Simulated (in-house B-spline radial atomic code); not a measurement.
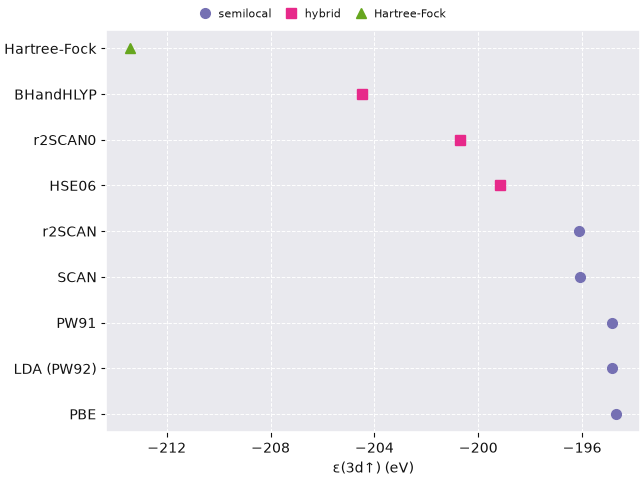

The Ga⁸⁺ ion; electrons: [Ar] 3d5 (high spin). All runs are scalar-relativistic, spin-polarised and spherical, computed with an in-house B-spline radial code (spin-free X2C). Hartree-Fock is the average over the configuration. The plot shows the eigenvalue (eV) of the 3d up orbital by 9 methods.

Q: Rank the methods.

A: The deepest is Hartree-Fock (−213.4) and the shallowest PBE (−194.7), a spread of 18.7 eV. In order (eV): Hartree-Fock (−213.4), BHandHLYP (−204.5), r2SCAN0 (−200.7), HSE06 (−199.2), r2SCAN (−196.1), SCAN (−196.1), PW91 (−194.8), LDA (PW92) (−194.8), PBE (−194.7). On the whole, exact exchange removes self-interaction and deepens occupied levels.

Run times: 9 timed runs behind this took 0.09 to 0.23 s of wall time each (median 0.14 s), on one thread (processor not recorded).
